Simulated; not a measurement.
# Dy(NH2)3 (DyN3H6) (sextet): one molecule under many settings

How do the results and run time of Dy(NH2)3 (DyN3H6) (sextet) respond when the settings are drawn wide?

Computed with an electronic-structure code, Gaussian basis. Level: the settings change from run to run.

## 1. The molecule

The geometry comes from an earlier relaxation with r2SCAN-D4/def2-SVP; it is a stationary point, not always the lowest conformer. Dy takes a core potential in def2 sets; no spin-orbit term is included.

10 atoms, charge 0, spin multiplicity 6.

Atoms are counted from 1 here; the program's logs count them from 0.

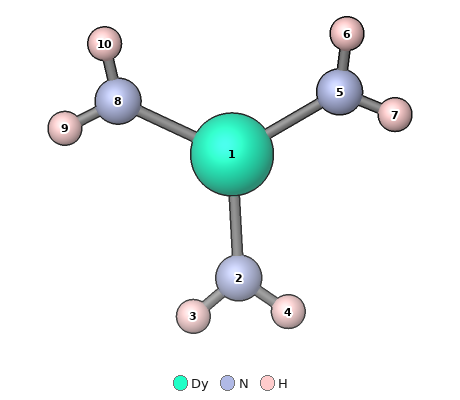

The structure; dysprosium teal, nitrogen light blue, hydrogen pink; atoms are numbered from 1 in the order of the file.

## 2. r2SCAN50/def2-TZVP

Options: atoms shaken by 0.03 Å.

Input file in.yaml:

```yaml
crystal:
  periodic: [false, false, false]
  atoms:
    - {symbol: Dy, position_ang: [-0.021172, -0.010141, -0.038491]}
    - {symbol: N, position_ang: [2.031354, 0.389135, -0.058437]}
    - {symbol: H, position_ang: [2.828152, -0.254906, -0.007796]}
    - {symbol: H, position_ang: [2.520391, 1.308032, 0.059901]}
    - {symbol: N, position_ang: [-1.405197, 1.663818, -0.025939]}
    - {symbol: H, position_ang: [-2.491654, 1.650870, 0.024620]}
    - {symbol: H, position_ang: [-1.177583, 2.603801, 0.013696]}
    - {symbol: N, position_ang: [-0.640099, -2.112884, 0.005528]}
    - {symbol: H, position_ang: [-0.063618, -2.960763, 0.062153]}
    - {symbol: H, position_ang: [-1.605980, -2.469796, 0.023789]}
basis:
  gaussian: {orbitals: def2-TZVP}
magnetization: {spin_polarized: true, initial_magnetization: 5}
hamiltonian: {xc: {name: r2SCAN50}}
scf: {omitted_lower_state_checks: [starts]}
output: {forces: true}
```

Started as:

```
dft run in.yaml --threads 4 --pin off --events-out ev --progress --plain --max-ram 8704MiB
```

Standard output (excerpt; [...] marks lines left out):

```text
Functional definition: r2SCAN50
  name "r2SCAN50"
  cite "Bursch, Neugebauer, Ehlert & Grimme, J. Chem. Phys. 156, 134105 (2022) doi:10.1063/5.0086040"
  cite "Furness, Kaplan, Ning, Perdew & Sun, J. Phys. Chem. Lett. 11, 8208 (2020) doi:10.1021/acs.jpclett.0c02405"
  cite "Furness, Kaplan, Ning, Perdew & Sun, J. Phys. Chem. Lett. 11, 9248 (2020) doi:10.1021/acs.jpclett.0c03077"
  parent r2scan
[...]
basis functions trapped inside cores are left out: 1
1835 factors; their error is unknown
[...]
mean field -28624.60887649 eV, -1051.9349737541 hartree, gradient 6.2e-10 eV, S^2 8.759862; 0 other end points of the search recorded, 0 dependent functions left out
[...]
reference -28624.60889335 eV, -1051.9349743737 hartree; 35, 30 occupied and 186, 191 virtual orbitals, 1835 factors
Total energy: -28624.60889335 eV, -1051.9349743737 hartree
Atom 0 at    -0.021172    -0.010141    -0.038491 Å, force    -1.118789    -0.591356    -0.071358 eV/Å
Atom 1 at     2.031354     0.389135    -0.058437 Å, force     2.721583     1.231505     0.467612 eV/Å
Atom 2 at     2.828152    -0.254906    -0.007796 Å, force    -0.856574     0.271613    -0.146106 eV/Å
Atom 3 at     2.520391     1.308032     0.059901 Å, force    -1.043912    -1.292165    -0.275848 eV/Å
Atom 4 at    -1.405197     1.663818    -0.025939 Å, force    -3.317539    -1.947068     0.159249 eV/Å
Atom 5 at    -2.491654     1.650870     0.024620 Å, force     3.037089    -0.067697    -0.164215 eV/Å
Atom 6 at    -1.177583     2.603801     0.013696 Å, force     0.470540     1.887353     0.030928 eV/Å
Atom 7 at    -0.640099    -2.112884     0.005528 Å, force    -0.414996    -0.840085     0.108374 eV/Å
Atom 8 at    -0.063618    -2.960763     0.062153 Å, force    -0.460919     0.890972    -0.070744 eV/Å
Atom 9 at    -1.605980    -2.469796     0.023789 Å, force     0.983517     0.456928    -0.037892 eV/Å
Dipole moment:     0.067200     0.045597     0.064968 e Å
Checks for a lower state left out: starts
```

Run time: 4.9 min. Hardware: 4 threads of Intel Xeon Platinum 8488C, shared host; peak memory 1.6 GiB.

Largest force 3.850 eV/Å, dipole 0.50 D, ⟨S²⟩ 8.760.

## 3. wB97X/def2-mTZVPP

Input file in.yaml:

```yaml
crystal:
  periodic: [false, false, false]
  atoms:
    - {symbol: Dy, position_ang: [-0.038987, -0.011297, -0.062070]}
    - {symbol: N, position_ang: [2.052343, 0.407570, -0.022035]}
    - {symbol: H, position_ang: [2.823777, -0.262882, 0.006091]}
    - {symbol: H, position_ang: [2.498352, 1.327494, -0.003770]}
    - {symbol: N, position_ang: [-1.397651, 1.651065, -0.015636]}
    - {symbol: H, position_ang: [-2.419612, 1.633275, 0.012571]}
    - {symbol: H, position_ang: [-1.155303, 2.644426, 0.006357]}
    - {symbol: N, position_ang: [-0.668832, -2.064237, 0.005876]}
    - {symbol: H, position_ang: [-0.071384, -2.893646, 0.038634]}
    - {symbol: H, position_ang: [-1.622685, -2.431776, 0.033973]}
basis:
  gaussian: {orbitals: def2-mTZVPP}
magnetization: {spin_polarized: true, initial_magnetization: 5}
hamiltonian: {xc: {name: wB97X}}
```

The command is unchanged.

Standard output (excerpt; [...] marks lines left out):

```text
Functional definition: wB97X
  name "wB97X"
  cite "Chai & Head-Gordon, J. Chem. Phys. 128, 084106 (2008) doi:10.1063/1.2834918"
  cite "Becke, J. Chem. Phys. 107, 8554 (1997) doi:10.1063/1.475007"
[...]
  # The coefficients of nought are those of the uniform gas.
[...]
      + exact_x_lr(omega)
[...]
      + integral(e_c_pw_opposite_spin*poly(b97_u_opposite, 1, cos1, cos2, cos3, cos4))
basis functions trapped inside cores are left out: 1
1632 factors; their error is unknown
297 factors; integrals over basis functions are off by at most 3.9e-5 eV
[...]
mean field -28640.33272720 eV, -1052.5128146097 hartree, gradient 9.9e-6 eV, S^2 8.756406; 6 other end points of the search recorded, 0 dependent functions left out
reference -28640.33264230 eV, -1052.5128114898 hartree; 35, 30 occupied and 135, 140 virtual orbitals, 1632 factors
Total energy: -28640.33264230 eV, -1052.5128114898 hartree
```

Run time: 3.8 min. Hardware: 4 threads of Intel Xeon Platinum 8488C, shared host; peak memory 1.4 GiB.

⟨S²⟩ 8.756.

## 4. B97M-V/def2-SVP

Edit in.yaml of step 3 so:

```diff
@@ -14,4 +14,4 @@
 basis:
-  gaussian: {orbitals: def2-mTZVPP}
+  gaussian: {orbitals: def2-SVP}
 magnetization: {spin_polarized: true, initial_magnetization: 5}
-hamiltonian: {xc: {name: wB97X}}
+hamiltonian: {xc: {name: B97M-V}}
```

Launched as before.

Standard output (excerpt; [...] marks lines left out):

```text
Functional definition: B97M-V
  name "B97M-V"
  cite "Mardirossian & Head-Gordon, J. Chem. Phys. 142, 074111 (2015) doi:10.1063/1.4907719"
  cite "Becke, J. Chem. Phys. 107, 8554 (1997) doi:10.1063/1.475007"
  cite "Vydrov & Van Voorhis, J. Chem. Phys. 133, 244103 (2010) doi:10.1063/1.3521275"
  # Of w^i u^j: cxij and so on, Table III.
[...]
  gx(w, u) = cx00 + cx01*u + cx02*u^2 + (cx10 + cx11*u)*w
  gss(w, u) = css00 + css02*u^2 + css10*w + (css32*w^3 + css42*w^4)*u^2
  gos(w, u) = cos00 + cos01*u + cos03*u^3 + cos10*w + cos32*w^3*u^2
[...]
      + integral(e_c_pw_mod_opposite_spin*gos(b97_w_opposite, b97_u_opposite)) + vv10(b, c)
basis functions trapped inside cores are left out: 1
1594 factors; their error is unknown
[...]
mean field -28611.90497992 eV, -1051.4681141665 hartree, gradient 6.3e-6 eV, S^2 8.762362; 6 other end points of the search recorded, 0 dependent functions left out
reference -28611.90508244 eV, -1051.4681179338 hartree; 35, 30 occupied and 114, 119 virtual orbitals, 1594 factors
Total energy: -28611.90508244 eV, -1051.4681179338 hartree
```

It took 4 min on 4 threads of Intel Xeon Platinum 8488C, shared host; peak memory 0.92 GiB.

⟨S²⟩ 8.762.

## 5. MP2/def2-SVP

Set apart from the defaults: multiplicity 8, a point charge of 1.00 e beside it, correlated electrons set to all, high accuracy, the search for lower states set to full.

Edit in.yaml of step 4 so:

```diff
@@ -14,4 +14,7 @@
 basis:
-  gaussian: {orbitals: def2-SVP}
-magnetization: {spin_polarized: true, initial_magnetization: 5}
-hamiltonian: {xc: {name: B97M-V}}
+  gaussian: {orbitals: def2-SVP, point_charges: [{charge: 1.00, position_ang: [5.747, 0.536, -0.296]}]}
+magnetization: {spin_polarized: true, initial_magnetization: 7}
+hamiltonian: {xc: {name: HF}}
+correlation: {method: mp2, electrons: all}
+accuracy: high
+scf: {lower_state_search: full}
```

The command is unchanged.

Standard output (excerpt; [...] marks lines left out):

```text
Functional definition: HF
  name "HF"
  cite "Fock, Z. Phys. 61, 126 (1930) doi:10.1007/BF01340294"
  parent pbe
[...]
basis functions trapped inside cores are left out: 1
3090 factors; integrals over basis functions are off by at most 4.0e-9 eV
[...]
mean field -28532.92765734 eV, -1048.5657510943 hartree, gradient 1.4e-8 eV, S^2 15.786034; 23 other end points of the search recorded, 0 dependent functions left out
reference -28532.92765734 eV, -1048.5657510943 hartree; 36, 29 occupied and 113, 120 virtual orbitals, 3090 factors
second order -42.29564527 eV of doubles, -0.00000000 eV of singles
Total energy: -28575.22330261 eV, -1050.1200873891 hartree
```

Wall time 3.8 min (4 threads of Intel Xeon Platinum 8488C, shared host); peak memory 1.1 GiB.

⟨S²⟩ 15.786.

## 6. wB97/def2-SVP

Set apart from the defaults: density fitting with def2-universal-jkfit, the search for lower states set to off.

Edit in.yaml of step 5 so:

```diff
@@ -14,7 +14,6 @@
 basis:
-  gaussian: {orbitals: def2-SVP, point_charges: [{charge: 1.00, position_ang: [5.747, 0.536, -0.296]}]}
-magnetization: {spin_polarized: true, initial_magnetization: 7}
-hamiltonian: {xc: {name: HF}}
-correlation: {method: mp2, electrons: all}
-accuracy: high
-scf: {lower_state_search: full}
+  gaussian: {orbitals: def2-SVP, fitting: {mean_field: def2-universal-jkfit}}
+magnetization: {spin_polarized: true, initial_magnetization: 5}
+hamiltonian: {xc: {name: wB97}}
+scf: {lower_state_search: off}
+output: {forces: true}
```

Same command.

Standard output (excerpt; [...] marks lines left out):

```text
Functional definition: wB97
  name "wB97"
  cite "Chai & Head-Gordon, J. Chem. Phys. 128, 084106 (2008) doi:10.1063/1.2834918"
  cite "Becke, J. Chem. Phys. 107, 8554 (1997) doi:10.1063/1.475007"
[...]
  # The coefficients of nought are those of the uniform gas.
[...]
      + integral(e_c_pw_opposite_spin*poly(b97_u_opposite, 1, cos1, cos2, cos3, cos4))
[...]
basis functions trapped inside cores are left out: 1
777 factors; integrals over basis functions are off by at most 4.2e0 eV
777 factors; integrals over basis functions are off by at most 3.3e-5 eV
[...]
mean field -28638.34536220 eV, -1052.4397802931 hartree, gradient 2.0e-6 eV, S^2 8.755344; 0 other end points of the search recorded, 0 dependent functions left out
[...]
reference -28638.34534309 eV, -1052.4397795909 hartree; 35, 30 occupied and 114, 119 virtual orbitals, 777 factors
[...]
Atom 1 at     2.052343     0.407570    -0.022035 Å, force     0.209405     0.011386     0.010480 eV/Å
Atom 2 at     2.823777    -0.262882     0.006091 Å, force    -0.048547     0.047040    -0.003222 eV/Å
Atom 3 at     2.498352     1.327494    -0.003770 Å, force    -0.030825    -0.057228    -0.003546 eV/Å
Atom 4 at    -1.397651     1.651065    -0.015636 Å, force    -0.202970     0.157516     0.011450 eV/Å
Atom 5 at    -2.419612     1.633275     0.012571 Å, force     0.061919     0.012750    -0.002281 eV/Å
Atom 6 at    -1.155303     2.644426     0.006357 Å, force    -0.010360    -0.067216    -0.002995 eV/Å
Atom 7 at    -0.668832    -2.064237     0.005876 Å, force    -0.065472    -0.131648     0.009195 eV/Å
Atom 8 at    -0.071384    -2.893646     0.038634 Å, force    -0.023488     0.068074    -0.003117 eV/Å
Atom 9 at    -1.622685    -2.431776     0.033973 Å, force     0.054371     0.036990    -0.003127 eV/Å
Dipole moment:    -0.008757    -0.004835    -0.036969 e Å
Checks for a lower state left out: stability, starts, cluster_reference, orbital_swaps, neighbouring_geometries, increment
```

It took 64 s on 4 threads of Intel Xeon Platinum 8488C, shared host; peak memory 0.8 GiB.

Largest force 0.257 eV/Å, dipole 0.18 D, ⟨S²⟩ 8.755.

## 7. RPBE/def2-mTZVPP

Set apart from the defaults: D4 dispersion.

Edit in.yaml of step 6 so:

```diff
@@ -14,6 +14,6 @@
 basis:
-  gaussian: {orbitals: def2-SVP, fitting: {mean_field: def2-universal-jkfit}}
+  gaussian: {orbitals: def2-mTZVPP}
 magnetization: {spin_polarized: true, initial_magnetization: 5}
-hamiltonian: {xc: {name: wB97}}
-scf: {lower_state_search: off}
+hamiltonian: {xc: {name: RPBE}, dispersion: d4}
+scf: {omitted_lower_state_checks: [starts]}
 output: {forces: true}
```

The command is unchanged.

Standard output (excerpt; [...] marks lines left out):

```text
Functional definition: RPBE
  name "RPBE"
  cite "Hammer, Hansen & Nørskov, Phys. Rev. B 59, 7413 (1999) doi:10.1103/PhysRevB.59.7413"
  cite "Perdew, Burke & Ernzerhof, Phys. Rev. Lett. 77, 3865 (1996) doi:10.1103/PhysRevLett.77.3865"
[...]
basis functions trapped inside cores are left out: 1
1540 factors; their error is unknown
[...]
mean field -28644.11475729 eV, -1052.6518016519 hartree, gradient 8.8e-6 eV, S^2 8.756796; 0 other end points of the search recorded, 0 dependent functions left out
[...]
reference -28644.11485246 eV, -1052.6518051496 hartree; 35, 30 occupied and 135, 140 virtual orbitals, 1540 factors
Total energy: -28644.58303287 eV, -1052.6690104623 hartree
Atom 0 at    -0.038987    -0.011297    -0.062070 Å, force     0.023038     0.055728     0.008891 eV/Å
Atom 1 at     2.052343     0.407570    -0.022035 Å, force    -0.049053     0.014972    -0.001934 eV/Å
Atom 2 at     2.823777    -0.262882     0.006091 Å, force     0.018600    -0.074550    -0.000153 eV/Å
Atom 3 at     2.498352     1.327494    -0.003770 Å, force    -0.005966     0.073795    -0.001100 eV/Å
Atom 4 at    -1.397651     1.651065    -0.015636 Å, force     0.046910    -0.029481    -0.003775 eV/Å
Atom 5 at    -2.419612     1.633275     0.012571 Å, force    -0.072604    -0.057605    -0.000999 eV/Å
Atom 6 at    -1.155303     2.644426     0.006357 Å, force     0.066865     0.047811     0.000800 eV/Å
Atom 7 at    -0.668832    -2.064237     0.005876 Å, force    -0.027163    -0.012376    -0.003749 eV/Å
Atom 8 at    -0.071384    -2.893646     0.038634 Å, force     0.067244    -0.023565     0.000123 eV/Å
Atom 9 at    -1.622685    -2.431776     0.033973 Å, force    -0.067872     0.005271     0.001895 eV/Å
Dipole moment:    -0.003583     0.028638    -0.031874 e Å
Checks for a lower state left out: starts
```

Run time: 20 s. Hardware: 4 threads of Intel Xeon Platinum 8488C, shared host; peak memory 0.58 GiB.

Largest force 0.093 eV/Å, dipole 0.21 D, ⟨S²⟩ 8.757.

## 8. wB97/def2-SVP

This run has the search for lower states set to off.

Edit in.yaml of step 7 so:

```diff
@@ -14,6 +14,6 @@
 basis:
-  gaussian: {orbitals: def2-mTZVPP}
+  gaussian: {orbitals: def2-SVP}
 magnetization: {spin_polarized: true, initial_magnetization: 5}
-hamiltonian: {xc: {name: RPBE}, dispersion: d4}
-scf: {omitted_lower_state_checks: [starts]}
+hamiltonian: {xc: {name: wB97}}
+scf: {lower_state_search: off}
 output: {forces: true}
```

The command is unchanged.

Standard output (excerpt; [...] marks lines left out):

```text
Functional definition: wB97
  name "wB97"
  cite "Chai & Head-Gordon, J. Chem. Phys. 128, 084106 (2008) doi:10.1063/1.2834918"
  cite "Becke, J. Chem. Phys. 107, 8554 (1997) doi:10.1063/1.475007"
[...]
  # The coefficients of nought are those of the uniform gas.
[...]
      + integral(e_c_pw_opposite_spin*poly(b97_u_opposite, 1, cos1, cos2, cos3, cos4))
[...]
basis functions trapped inside cores are left out: 1
1594 factors; their error is unknown
475 factors; integrals over basis functions are off by at most 1.5e-3 eV
[...]
mean field -28638.34355361 eV, -1052.4397138286 hartree, gradient 2.3e-6 eV, S^2 8.755344; 0 other end points of the search recorded, 0 dependent functions left out
[...]
reference -28638.34353450 eV, -1052.4397131264 hartree; 35, 30 occupied and 114, 119 virtual orbitals, 1594 factors
Total energy: -28638.34353450 eV, -1052.4397131264 hartree
[...]
Atom 1 at     2.052343     0.407570    -0.022035 Å, force     0.209359     0.011381     0.010456 eV/Å
Atom 2 at     2.823777    -0.262882     0.006091 Å, force    -0.048561     0.047014    -0.003222 eV/Å
Atom 3 at     2.498352     1.327494    -0.003770 Å, force    -0.030851    -0.057214    -0.003547 eV/Å
Atom 4 at    -1.397651     1.651065    -0.015636 Å, force    -0.202963     0.157511     0.011426 eV/Å
Atom 5 at    -2.419612     1.633275     0.012571 Å, force     0.061959     0.012734    -0.002282 eV/Å
Atom 6 at    -1.155303     2.644426     0.006357 Å, force    -0.010347    -0.067275    -0.002999 eV/Å
Atom 7 at    -0.668832    -2.064237     0.005876 Å, force    -0.065470    -0.131636     0.009170 eV/Å
Atom 8 at    -0.071384    -2.893646     0.038634 Å, force    -0.023491     0.068125    -0.003121 eV/Å
Atom 9 at    -1.622685    -2.431776     0.033973 Å, force     0.054397     0.037019    -0.003127 eV/Å
Dipole moment:    -0.008759    -0.004835    -0.036963 e Å
Checks for a lower state left out: stability, starts, cluster_reference, orbital_swaps, neighbouring_geometries, increment
```

Run time: 26 s. Hardware: 4 threads of Intel Xeon Platinum 8488C, shared host; peak memory 0.77 GiB.

Largest force 0.257 eV/Å, dipole 0.18 D, ⟨S²⟩ 8.755.

## 9. All runs side by side

```csv
level,charge,multiplicity,geometry,functions,energy (eV),time
r2SCAN50/def2-TZVP,0,6,shaken,221,-28624.609,4.9 min
wB97X/def2-mTZVPP,0,6,relaxed,170,-28640.333,3.8 min
B97M-V/def2-SVP,0,6,relaxed,149,-28611.905,4 min
MP2/def2-SVP,0,8,"relaxed, point charge",149,-28575.223,3.8 min
wB97/def2-SVP,0,6,relaxed,149,-28638.345,64 s
RPBE/def2-mTZVPP,0,6,relaxed,170,-28644.583,20 s
wB97/def2-SVP,0,6,relaxed,149,-28638.344,26 s
```

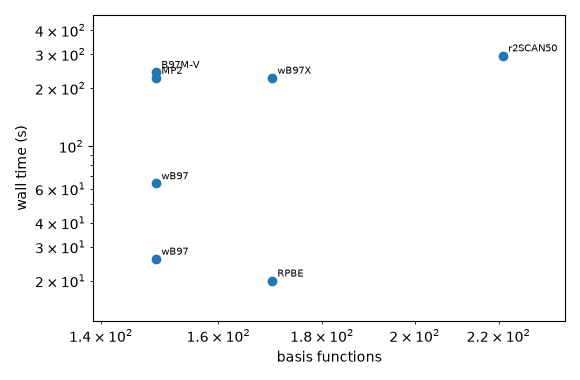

Wall time against the number of basis functions (shared host).

## 10. Results

| quantity | value |
| --- | --- |
| runs | 7 |
| quickest | RPBE/def2-mTZVPP, 20 s |
| slowest | r2SCAN50/def2-TZVP, 4.9 min |
| spread of total energies, same state and geometry | 32.7 eV |
| dipole, same state and geometry | 0.18 to 0.21 D |

What this shows: r2SCAN50/def2-TZVP took 15 times as long as RPBE/def2-mTZVPP. The jobs differ in tasks and options as well as level. The totals spread over 33 eV; they can't be compared across methods or bases. At the r2SCAN-D4/def2-SVP geometry and in the same state, runs without warnings or point charges leave forces up to 0.26 eV/Å (wB97/def2-SVP), against 3.8 eV/Å where the atoms were moved.
